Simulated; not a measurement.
# Infrared lines of LiCl

LiCl (space group P6₃mc, No. 186), a = 3.799 Å and c = 6.038 Å. Zone-centre modes computed with LDA from force constants that density-functional perturbation theory gave on 3 × 3 × 2 wavevectors (a plane-wave cutoff of 420 eV and 6 × 6 × 4 k-points), at the computed lattice constants. Each line is drawn with a width of 8 cm⁻¹, chosen for the plot; the lines are those of transverse modes, and the longitudinal ones of polar modes lie higher.

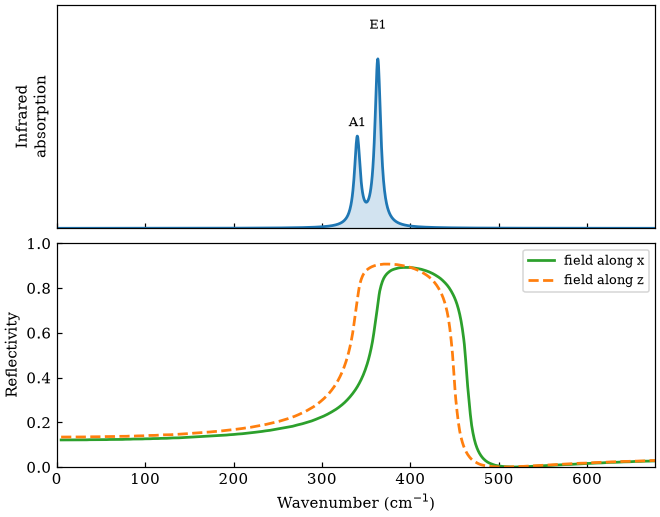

The primitive cell has four atoms, so there are 9 optical modes at the zone centre; they fall on six frequencies. The strongest infrared line is the E1 one at 363.2 cm⁻¹. With the field along x more than 80 % of the light is reflected from about 365 to 445 cm⁻¹: the reststrahlen band. The reflectivity treats each mode as an oscillator whose damping is assumed to be 2 % of its frequency.

| frequency (cm⁻¹) | modes | infrared (strongest = 100) |
| --- | --- | --- |
| 70.4 | 2 | 0 |
| 191.3 | 1 | 0 |
| 340.0 | 1 | 52 |
| 359.8 | 2 | 0 |
| 363.2 | 2 | 100 |
| 392.0 | 1 | 0 |

This is not the usual form of LiCl, which has the space group Fm3̄m.

Measured cost: 2 min on 2 threads of Intel Xeon Platinum 8488C (Sapphire Rapids), shared host (DFPT phonons, LDA, LiCl, 4 atoms, k-mesh 6×6×4, cutoff 420 eV, q-mesh 3×3×2).
